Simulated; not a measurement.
## Single-point calculation, with input and output: C2H5CuN2

The run: single-point calculation of C2H5CuN2. Method and program: RKS PBE0-D4/def2-TZVP.

The geometry comes from this level: r2SCAN-D4/def2-SVP.

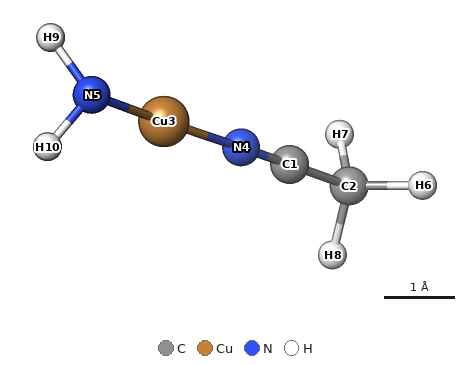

Fig. 1: The structure (ball-and-stick view, seen at a tilt; atoms are numbered from 1 in the order of the input). Sticks mark near contacts.

### Input file
```yaml
crystal:
  periodic: [false, false, false]
  atoms:
    - {symbol: C, position_ang: [-0.000653, 0.048258, 1.241433]}
    - {symbol: C, position_ang: [-0.006795, -0.019935, 2.686319]}
    - {symbol: Cu, position_ang: [0.007984, 0.118556, -1.722715]}
    - {symbol: N, position_ang: [0.003942, 0.093226, 0.074725]}
    - {symbol: N, position_ang: [0.013056, 0.239260, -3.522797]}
    - {symbol: H, position_ang: [-0.020196, 0.990592, 3.124699]}
    - {symbol: H, position_ang: [0.891269, -0.546153, 3.045989]}
    - {symbol: H, position_ang: [-0.895827, -0.566534, 3.038042]}
    - {symbol: H, position_ang: [0.815079, -0.198103, -3.981877]}
    - {symbol: H, position_ang: [-0.807850, -0.159187, -3.983819]}
basis:
  gaussian: {orbitals: def2-TZVP, initial_orbitals: start.molden}
hamiltonian: {xc: pbe0, dispersion: d4}
scf: {omitted_lower_state_checks: [starts]}
output: {orbitals: {seedname: orbitals}}
```

Run on 2 threads of Arm Neoverse V1, 23 GiB of memory available, shared host.

Launched with:
```bash
dft run in.yaml --threads 2 --pin off --events-out ev --progress --plain --max-ram 4352MiB
```

### Log
```
Functional definition: PBE0
  name "PBE0"
  cite "Adamo & Barone, J. Chem. Phys. 110, 6158 (1999) doi:10.1063/1.478522"
  cite "Perdew, Burke & Ernzerhof, Phys. Rev. Lett. 77, 3865 (1996) doi:10.1103/PhysRevLett.77.3865"
  parent pbe
  parameter a = 0.25
  parameter kappa = 0.804
  parameter beta = 0.06672455060314922
  exchange = (1 - a)*pbe_x(kappa = kappa, mu = beta*pi^2/3) + a*exact_x
  correlation = pbe_c(beta = beta)
these checks for a lower state are left out or cut short: starts
1432 factors; their error is unknown
mean field evaluation 1: about -49762.0956 eV, gradient 1.4e2 eV
mean field evaluation 2: about -49765.6834 eV, gradient 4.8e0 eV
mean field evaluation 4: about -49765.8293 eV, gradient 4.9e-1 eV
mean field evaluation 8: about -49765.8297 eV, gradient 1.4e-5 eV
mean field -49765.82966390 eV, -1828.8605076574 hartree, gradient 1.4e-5 eV, S^2 0.000000; 0 other end points of the search recorded, 0 dependent functions left out
reference -49765.82970369 eV, -1828.8605091196 hartree; 30, 30 occupied and 169, 169 virtual orbitals, 1432 factors
Total energy: -49765.97139870 eV, -1828.8657163152 hartree
Checks for a lower state left out: starts
```

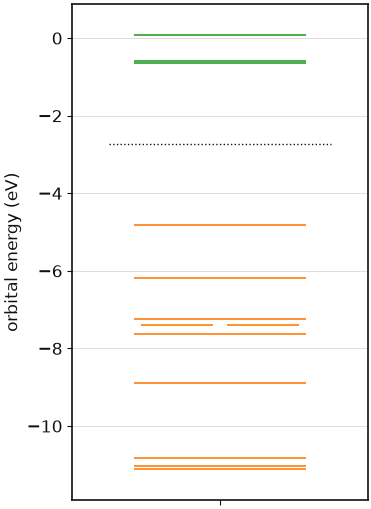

Fig. 2: Orbital energies near the frontier; the dotted line parts filled from empty levels, and levels within 0.02 eV of each other stand side by side. Highest filled −4.83 eV, lowest empty −0.63 eV, 4.20 eV apart.

### Summary

```csv
quantity,value
outcome,converged
total energy,−49765.9714 eV
mean-field energy,−49765.8297 eV
dispersion energy,−0.1417 eV
SCF solution under orbital rotations,stable
HOMO,−4.83 eV
LUMO,−0.63 eV
wall time,5.5 s (CPU time 9.9 s)
peak memory,0.49 GiB
```
